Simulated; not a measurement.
**FeO: geometry relaxation (part 1 of 3)**

- system: FeO (R-3m, 2 atoms in the cell)
- method: DFT PBE+U, scalar-relativistic, plane waves, PAW, Ueff = 5.3 eV on Fe d, spin-polarised

The structure derives from an entry of the Crystallography Open Database. Figures and captions count atoms from 1; the log counts them from 0 in places.

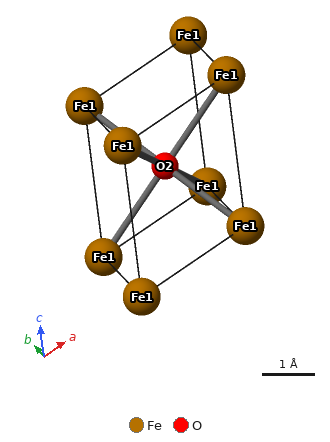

The input geometry (ball-and-stick view of the reduced cell, seen slightly off an axis; atoms are numbered from 1 in the order of the input). An atom can appear more than once, as a periodic image. Near neighbours in the periodic cell (some may lie outside the picture): Fe has 6 O at 2.16 Å; O has 6 Fe at 2.16 Å.

### Input
```yaml
crystal:
  lattice:
    - [1.5176813758, 0.8762337509, 2.5157933572]
    - [-1.5176813758, 0.8762337509, 2.5157933572]
    - [0.0, -1.7524675018, 2.5157933572]
  atoms:
    - { symbol: Fe, position: [0.0, 0.0, 0.0], spin: 3.91 }
    - { symbol: O, position: [0.5, 0.5, 0.5], spin: 0.24 }
basis:
  ecutwfc: 420
kpoints:
  mp_grid: { grid: [18, 18, 18] }
hamiltonian:
  xc: pbe
  hubbard: { sites: [{ species: Fe, l: d, u_eff: 5.3 }] }
scf:
  occupations: { method: gaussian, width: 0.1 }
output:
  forces: true
  stress: true
  eigenvalues: true
  populations: true
  write_density: true
  write_potential: true
  elf: true
  volumetric_format: npy
magnetization:
  spin_polarized: true
relax:
  adjacent_minimum: "off"
  f_tol: 0.005
  max_steps: 80
  cell: { stress_tol: 0.05 }
```

Run as:
```bash
dft run input.yaml --threads 1 --pin off --max-ram 3072MiB --backend cpu --events-out ev --progress --plain --runs-dir out
```

### Log
```
Fe: projections on atomic orbitals take those of the free atom [Ne] 3s2 3p6 3d6 4s2, of charge +0.00 (hamiltonian.pseudopotentials.projection_atoms); the dataset's partial waves leave at most 1.1e-6 of an orbital's norm unspanned inside its sphere
O: projections on atomic orbitals take those of the free atom [He] 2s2 2p4, of charge +0.00 (hamiltonian.pseudopotentials.projection_atoms); the dataset's partial waves leave at most 1.9e-8 of an orbital's norm unspanned inside its sphere
Engine: dft, aarch64-unknown-linux-gnu
Pseudopotentials: kind: paw
Pseudopotential: Fe, paw, valence charge 16, recommended cutoff 420 eV (normal), Fe.paw
Pseudopotential: O, paw, valence charge 6, recommended cutoff 420 eV (normal), O.paw
Functional definition: PBE
  parameter kappa = 0.804
  parameter beta = 0.06672455060314922
  exchange = pbe_x(kappa = kappa, mu = beta*pi^2/3)
  correlation = pbe_c(beta = beta)
Crystal: 2 atoms, lattice volume = 20.074 Å³
Basis set: ecut = 420 eV, 399 PW (Γ), exchange–correlation on 48×48×48 points (8 copies of the dense FFT grid, shifted against one another)
Bands: 18, of which v1, the nominal top of the filled ones, is band 11 counted from 1 (10 counted from 0)
Symmetry: 12 space group operations
Space group: R-3m (ITA 166), of the structure as read, at distance tolerance 2.7e-5 Å
Magnetic group: BNS 166.97 (UNI 1327), of the structure as read, at distance tolerance 2.7e-5 Å
k-points: 580 of 5832
Non-local potential: Fe, projectors of the file, l = 0: 3, l = 1: 2, l = 2: 3, l = 3: 1
Non-local potential: O, projectors of the file, l = 0: 2, l = 1: 2, l = 2: 1
PAW form: soft (Blöchl's): semilocal exchange-correlation on the pseudo side does not see the compensation charge
PAW one-centre angular grid: Fe, 590 points (default); XC on 64 Gauss nodes
PAW one-centre angular grid: O, 110 points (default); XC on 64 Gauss nodes
Initial density: superposition of atomic densities (chi_scale 0.1, normalization cell, long waves kept (reshape's long-wave potential 0.00 eV rms))
Starting moments: Σ|m| = 4.15 μB on 2 of 2 sites
Initial wavefunctions: pseudopotential atomic-orbital guess
Functional: x = pbe(κ = 0.804, μ = 0.2195149727645171), c = pbe(β = 0.06672455060314922)
SCF iter   1: F=—  HF=-5045.129374 eV  |F-HF|=—  |Δ(HF+E_count)|=         —  Δρ=8.72e-2 (↑8.72e-2 ↓7.12e-2)  dr2=3.55e0  dr2_m=1.37e-1  M=4.000 μB ∫|m|=4.000 μB  β_m=0.30  ethr=3.10e-3  ⟨swp⟩=4.0  Hψ=83525  notcnv=0
preconditioner: auto → none  [metal: Δε(μ)=0.002 eV  Ē_g=16.238 eV  σ=0.100 eV  W_gap=0.01  n_scr=8 (ndim 8)  ℏωp=31.0 eV  f_vac=0.000  D(μ)=2.08/eV (n_scr^D=26)  sad-step TF]
SCF iter   2: F=—  HF=-5044.519190 eV  |F-HF|=—  |Δ(HF+E_count)|=   6.10e-1  Δρ=4.38e-2 (↑4.38e-2 ↓2.55e-2)  dr2=4.11e-1  dr2_m=1.12e-1  M=4.005 μB ∫|m|=4.008 μB  β_m=0.30  ethr=3.10e-3  ⟨swp⟩=2.7  Hψ=45432  notcnv=0  defer=1446
SCF iter   3: F=—  HF=-5044.539350 eV  |F-HF|=—  |Δ(HF+E_count)|=   2.02e-2  Δρ=2.35e-2 (↑2.18e-2 ↓2.35e-2)  dr2=5.57e-2  dr2_m=6.52e-2  M=4.009 μB ∫|m|=4.016 μB  β_m=0.30  ethr=1.87e-3  ⟨swp⟩=2.0  Hψ=35533  notcnv=0  defer=1493
SCF iter   4: F=—  HF=-5044.602664 eV  |F-HF|=—  |Δ(HF+E_count)|=   6.33e-2  Δρ=1.93e-2 (↑1.18e-2 ↓1.93e-2)  dr2=7.78e-3  dr2_m=3.94e-2  M=4.011 μB ∫|m|=4.020 μB  β_m=0.30  ethr=2.53e-4  ⟨swp⟩=2.4  Hψ=33050  notcnv=0  defer=1491
SCF iter   5: F=—  HF=-5044.644765 eV  |F-HF|=—  |Δ(HF+E_count)|=   4.21e-2  Δρ=1.28e-2 (↑1.06e-2 ↓1.28e-2)  dr2=8.99e-4  dr2_m=2.50e-2  M=4.008 μB ∫|m|=4.020 μB  β_m=0.30  ethr=3.54e-5  ⟨swp⟩=2.0  Hψ=37640  notcnv=0  defer=1491
SCF iter   6: F=—  HF=-5044.663105 eV  |F-HF|=—  |Δ(HF+E_count)|=   1.83e-2  Δρ=1.04e-2 (↑7.68e-3 ↓1.04e-2)  dr2=1.29e-3  dr2_m=1.44e-2  M=4.007 μB ∫|m|=4.020 μB  β_m=0.30  ethr=4.09e-6  ⟨swp⟩=2.5  Hψ=32858  notcnv=0  defer=1491
SCF iter   7: F=—  HF=-5044.677324 eV  |F-HF|=—  |Δ(HF+E_count)|=   1.42e-2  Δρ=1.09e-2 (↑5.43e-3 ↓1.09e-2)  dr2=3.77e-3  dr2_m=1.02e-2  M=4.006 μB ∫|m|=4.020 μB  β_m=0.30  ethr=4.09e-6  ⟨swp⟩=1.4  Hψ=23956  notcnv=0  defer=1491
Mixer restart at iter 7: flushing history
spin-set hold released at iteration 7 (site moments contracting): the magnetisation degrees of freedom join the quasi-Newton model from the next iteration; the mixer history was flushed
SCF iter   8: F=—  HF=-5045.373172 eV  |F-HF|=—  |Δ(HF+E_count)|=         —  Δρ=3.15e-2 (↑3.65e-3 ↓3.15e-2)  dr2=3.66e-2  dr2_m=4.56e-2  M=4.000 μB ∫|m|=4.004 μB  β_m=1.00  ethr=4.09e-6  ⟨swp⟩=2.3  Hψ=36626  notcnv=0  defer=1488
Mixer restart at iter 8: flushing history
SCF iter   9: F=—  HF=-5044.926493 eV  |F-HF|=—  |Δ(HF+E_count)|=   4.47e-1  Δρ=9.06e-3 (↑8.88e-3 ↓9.06e-3)  dr2=4.30e-2  dr2_m=4.27e-4  M=4.000 μB ∫|m|=4.007 μB  β_m=0.30  ethr=2.27e-4  ⟨swp⟩=2.0  Hψ=42513  notcnv=0  defer=1606
SCF iter  10: F=—  HF=-5044.914155 eV  |F-HF|=—  |Δ(HF+E_count)|=   1.23e-2  Δρ=2.33e-3 (↑1.74e-3 ↓2.33e-3)  dr2=2.10e-3  dr2_m=1.30e-4  M=4.000 μB ∫|m|=4.006 μB  β_m=0.29  ethr=1.95e-4  ⟨swp⟩=2.3  Hψ=39152  notcnv=0  defer=1872
SCF iter  11: F=—  HF=-5044.913868 eV  |F-HF|=—  |Δ(HF+E_count)|=   2.87e-4  Δρ=1.27e-3 (↑5.20e-4 ↓1.27e-3)  dr2=1.29e-4  dr2_m=9.77e-5  M=4.000 μB ∫|m|=4.006 μB  β_m=0.38  ethr=9.53e-6  ⟨swp⟩=1.8  Hψ=23760  notcnv=0  defer=1872
Mixer restart at iter 11: flushing history
SCF iter  12: F=—  HF=-5049.424875 eV  |F-HF|=—  |Δ(HF+E_count)|=         —  Δρ=1.22e-1 (↑1.57e-3 ↓1.22e-1)  dr2=6.09e-1  dr2_m=7.01e-1  M=4.000 μB ∫|m|=4.000 μB  β_m=1.00  ethr=5.85e-7  ⟨swp⟩=3.1  Hψ=34831  notcnv=0  defer=1872
Mixer restart at iter 12: flushing history
SCF iter  13: F=—  HF=-5045.789131 eV  |F-HF|=—  |Δ(HF+E_count)|=    3.64e0  Δρ=1.56e-2 (↑1.48e-2 ↓1.56e-2)  dr2=1.07e-1  dr2_m=1.88e-3  M=4.000 μB ∫|m|=4.003 μB  β_m=0.38  ethr=2.27e-4  ⟨swp⟩=3.0  Hψ=48477  notcnv=0  defer=1868
SCF iter  14: F=—  HF=-5045.754925 eV  |F-HF|=—  |Δ(HF+E_count)|=   3.42e-2  Δρ=7.02e-3 (↑7.02e-3 ↓4.11e-3)  dr2=1.37e-2  dr2_m=1.13e-3  M=4.000 μB ∫|m|=4.004 μB  β_m=0.36  ethr=2.27e-4  ⟨swp⟩=2.0  Hψ=48300  notcnv=0  defer=1872
SCF iter  15: F=—  HF=-5045.751476 eV  |F-HF|=—  |Δ(HF+E_count)|=   3.45e-3  Δρ=2.76e-3 (↑2.76e-3 ↓2.45e-3)  dr2=7.59e-4  dr2_m=6.20e-4  M=4.000 μB ∫|m|=4.004 μB  β_m=0.43  ethr=6.22e-5  ⟨swp⟩=1.9  Hψ=28573  notcnv=0  defer=1871
SCF iter  16: F=—  HF=-5045.751418 eV  |F-HF|=—  |Δ(HF+E_count)|=   5.88e-5  Δρ=1.48e-3 (↑1.48e-3 ↓1.11e-3)  dr2=2.18e-4  dr2_m=1.65e-4  M=4.000 μB ∫|m|=4.004 μB  β_m=0.51  ethr=3.45e-6  ⟨swp⟩=2.4  Hψ=29083  notcnv=0  defer=1871
SCF iter  17: F=—  HF=-5045.751451 eV  |F-HF|=—  |Δ(HF+E_count)|=   3.38e-5  Δρ=2.58e-4 (↑2.58e-4 ↓2.38e-4)  dr2=9.43e-7  dr2_m=1.07e-5  M=4.000 μB ∫|m|=4.005 μB  β_m=0.74  ethr=9.89e-7  ⟨swp⟩=2.4  Hψ=30500  notcnv=0  defer=1871
SCF iter  18: F=—  HF=-5045.751463 eV  |F-HF|=—  |Δ(HF+E_count)|=   1.15e-5  Δρ=3.41e-5 (↑2.78e-5 ↓3.41e-5)  dr2=1.75e-8  dr2_m=1.73e-7  M=4.000 μB ∫|m|=4.005 μB  β_m=0.87  ethr=4.29e-9  ⟨swp⟩=2.0  Hψ=31813  notcnv=0  defer=1871
SCF iter  19: F=—  HF=-5045.751463 eV  |F-HF|=—  |Δ(HF+E_count)|=         —  Δρ=5.58e-6 (↑4.68e-6 ↓5.58e-6)  dr2=7.39e-10  dr2_m=4.63e-9  M=4.000 μB ∫|m|=4.005 μB  β_m=1.00  ethr=7.97e-11  ⟨swp⟩=2.0  Hψ=30115  notcnv=0  defer=1871
Mixer restart at iter 19: flushing history
SCF iter  20: F=—  HF=-5044.469971 eV  |F-HF|=—  |Δ(HF+E_count)|=         —  Δρ=8.24e-2 (↑8.56e-4 ↓8.24e-2)  dr2=3.51e-1  dr2_m=3.13e-1  M=4.020 μB ∫|m|=4.027 μB  ethr=2.27e-4  ⟨swp⟩=1.5  Hψ=22387  notcnv=0  defer=1871
Mixer restart at iter 20: flushing history
SCF iter  21: F=—  HF=-5045.751463 eV  |F-HF|=—  |Δ(HF+E_count)|=         —  Δρ=5.36e-6 (↑4.18e-6 ↓5.36e-6)  dr2=1.19e-9  dr2_m=3.91e-9  M=4.000 μB ∫|m|=4.005 μB  β_m=0.87  ethr=3.36e-12  ⟨swp⟩=4.1  Hψ=82590  notcnv=0  defer=1170
SCF iter  22: F=—  HF=-5045.751463 eV  |F-HF|=—  |Δ(HF+E_count)|=   3.72e-9  Δρ=3.99e-6 (↑3.99e-6 ↓1.80e-6)  dr2=4.19e-9  dr2_m=4.70e-10  M=4.000 μB ∫|m|=4.005 μB  β_m=0.81  ethr=3.36e-12  ⟨swp⟩=2.0  Hψ=42916  notcnv=0  defer=1170
iter 23 did not close the SCF: its close was put off until two iterations running show no level that it waits for move by more than its bar (scf_convergence_deferred on its scf_iter line)
SCF iter  23: F=-5045.751463 eV  HF=-5045.751463 eV  |F-HF|=5.27e-9  |Δ(HF+E_count)|=  5.20e-10  Δρ=3.98e-6 (↑2.26e-6 ↓3.98e-6)  dr2=5.56e-9  dr2_m=3.56e-10  M=4.000 μB ∫|m|=4.005 μB  β_m=0.63  ethr=3.36e-12  ⟨swp⟩=7.4  Hψ=110872  notcnv=0
SCF iter  24: F=-5045.751463 eV  HF=-5045.751463 eV  |F-HF|=2.18e-11  |Δ(HF+E_count)|=   1.29e-9  Δρ=3.54e-7 (↑3.54e-7 ↓1.92e-7)  dr2=2.80e-11  dr2_m=3.29e-12  M=4.000 μB ∫|m|=4.005 μB  ethr=3.36e-12  ⟨swp⟩=4.0  Hψ=93264  notcnv=0
SCF 1 converged in 24 iterations: F = -5045.751463 eV  dr2 = 2.80e-11
  greatest PAW one-centre occupation: 1.005 electrons in one spin orbital (limit 2), on the Fe atom at site 0 (counted from 0), in its partial waves of l = 1
relax step   1: F+E_penalty+E_count = -5045.75146300 eV  Δ(F+E_penalty+E_count) = +0.000e0 eV  max|allowed force component| = 6.820e-31 eV/Å  Δτ_max = 0.0000 Å  P = +13.570 GPa  Ω = 20.074 Å³  (24 SCF iters, dr2 threshold 1.00e-7 eV, accepted)
Crystal: 2 atoms, lattice volume = 20.996 Å³
Basis set: ecut = 420 eV, 411 PW (Γ), exchange–correlation on 48×48×48 points (8 copies of the dense FFT grid, shifted against one another)
Initial density: handed on by an earlier stage of this run
Starting moments: Σ|m| = 4.15 μB on 2 of 2 sites; this step starts from the density that it was given
Initial wavefunctions: those handed on with the density
iter 1 solved again at ethr=6.80e-5 eV; its pass at ethr=3.10e-3 eV (dr2=1.50e-2 eV) is discarded
SCF iter   1: F=—  HF=-5045.817706 eV  |F-HF|=—  |Δ(HF+E_count)|=         —  Δρ=8.78e-3 (↑4.77e-3 ↓8.78e-3)  dr2=1.45e-2  dr2_m=2.92e-3  M=4.000 μB ∫|m|=4.005 μB  β_m=0.30  ethr=6.80e-5  ⟨swp⟩=1.7  Hψ=133250  notcnv=0
preconditioner: auto → none  [insulator: Δε(μ)=0.904 eV  Ē_g=16.253 eV  σ=0.100 eV  W_gap=1.00  n_scr=8 (ndim 8)  ℏωp=30.3 eV  f_vac=0.000  D(μ)=0.00/eV (n_scr^D=0)  ε∞_Penn≈4.5]
SCF iter   2: F=—  HF=-5045.817365 eV  |F-HF|=—  |Δ(HF+E_count)|=   3.41e-4  Δρ=5.27e-3 (↑2.55e-3 ↓5.27e-3)  dr2=2.06e-3  dr2_m=1.59e-3  M=4.000 μB ∫|m|=4.005 μB  β_m=0.37  ethr=6.61e-5  ⟨swp⟩=2.3  Hψ=35881  notcnv=0
SCF iter   3: F=—  HF=-5045.819873 eV  |F-HF|=—  |Δ(HF+E_count)|=   2.51e-3  Δρ=2.92e-3 (↑1.24e-3 ↓2.92e-3)  dr2=4.77e-4  dr2_m=5.34e-4  M=4.000 μB ∫|m|=4.005 μB  β_m=0.46  ethr=9.39e-6  ⟨swp⟩=2.1  Hψ=31071  notcnv=0
SCF iter   4: F=—  HF=-5045.820979 eV  |F-HF|=—  |Δ(HF+E_count)|=   1.11e-3  Δρ=8.79e-4 (↑8.03e-4 ↓8.79e-4)  dr2=1.45e-4  dr2_m=6.58e-5  M=4.000 μB ∫|m|=4.005 μB  β_m=0.46  ethr=2.17e-6  ⟨swp⟩=2.1  Hψ=30606  notcnv=0
SCF iter   5: F=—  HF=-5045.821116 eV  |F-HF|=—  |Δ(HF+E_count)|=   1.37e-4  Δρ=1.72e-4 (↑1.22e-4 ↓1.72e-4)  dr2=1.74e-6  dr2_m=3.27e-6  M=4.000 μB ∫|m|=4.005 μB  β_m=0.70  ethr=6.59e-7  ⟨swp⟩=2.9  Hψ=31185  notcnv=0
iter 6 did not close the SCF: its close was put off for a magnetic moment that had not settled (scf_convergence_deferred on its scf_iter line)
SCF iter   6: F=-5045.821121 eV  HF=-5045.821121 eV  |F-HF|=5.69e-8  |Δ(HF+E_count)|=   4.26e-6  Δρ=3.07e-5 (↑2.60e-5 ↓3.07e-5)  dr2=3.48e-8  dr2_m=1.33e-7  M=4.000 μB ∫|m|=4.005 μB  β_m=0.85  ethr=9.09e-10  ⟨swp⟩=10.9  Hψ=158806  notcnv=0
iter 7 did not close the SCF: its close was put off until two iterations running show no level that it waits for move by more than its bar (scf_convergence_deferred on its scf_iter line)
SCF iter   7: F=-5045.821121 eV  HF=-5045.821121 eV  |F-HF|=6.08e-9  |Δ(HF+E_count)|=   1.02e-7  Δρ=9.40e-6 (↑8.01e-6 ↓9.40e-6)  dr2=1.26e-8  dr2_m=9.99e-9  M=4.000 μB ∫|m|=4.005 μB  β_m=0.93  ethr=1.58e-10  ⟨swp⟩=5.8  Hψ=112122  notcnv=0
SCF iter   8: F=-5045.821121 eV  HF=-5045.821121 eV  |F-HF|=7.28e-11  |Δ(HF+E_count)|=   3.75e-9  Δρ=9.21e-7 (↑8.75e-7 ↓9.21e-7)  dr2=1.75e-10  dr2_m=1.04e-10  M=4.000 μB ∫|m|=4.005 μB  ethr=5.73e-11  ⟨swp⟩=5.2  Hψ=106289  notcnv=0
SCF 2 converged in 8 iterations: F = -5045.821121 eV  dr2 = 1.75e-10
relax step   2: F+E_penalty+E_count = -5045.82112073 eV  Δ(F+E_penalty+E_count) = -6.966e-2 eV  max|allowed force component| = 2.945e-29 eV/Å  Δτ_max = 0.0000 Å  P = +4.186 GPa  Ω = 20.996 Å³  energy of the carried Pulay correction = -3.738e-3 eV  (8 SCF iters, dr2 threshold 2.00e-7 eV, accepted)
Crystal: 2 atoms, lattice volume = 21.447 Å³
iter 1 solved again at ethr=2.97e-6 eV; its pass at ethr=3.10e-3 eV (dr2=6.53e-4 eV) is discarded
```

A run of the PBE+U cell relaxation behind this (2 atoms in its input) took 4.5 min (wall time) on one thread of Arm Neoverse V2, with a peak memory of 0.8 GiB. The host was shared with other jobs. The program was a development build.
